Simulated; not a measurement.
# Neighbours in Al₂CoO₄, shell by shell

Al₂CoO₄, trigonal, space group R3̄m (No. 166), with a = 5.648 Å and c = 13.879 Å. This is the relaxed structure, by LDA.

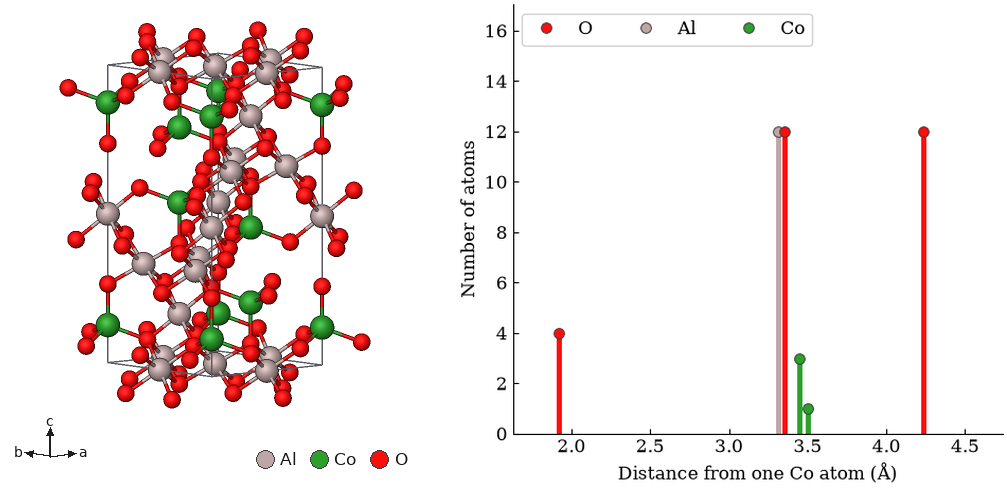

Counting outward from one Co, the atoms come in shells: 4 O at 1.92 Å, 12 Al at 3.31 Å, 12 O at 3.35 Å and 3 Co at 3.45 Å. These are the distances at which a pair distribution function of the crystal peaks. The nearest other Co atoms lie 3.45 Å away, 1.80 times as far as the first shell.

| distance (Å) | element | atoms |
| --- | --- | --- |
| 1.920 | O | 4 |
| 3.315 | Al | 12 |
| 3.353 | O | 12 |
| 3.449 | Co | 3 |
| 3.502 | Co | 1 |
| 4.234 | O | 12 |

Whether Al₂CoO₄ takes this structure at room conditions isn't tested here.

Run time: 44 s on 1 × NVIDIA GB200 (shared by up to 2 runs) with 16 threads of Arm Neoverse V2, shared host (cell relaxation, LDA, spin-polarised, Al2CoO4, 28 atoms, k-mesh 6×6×8, cutoff 420 eV).
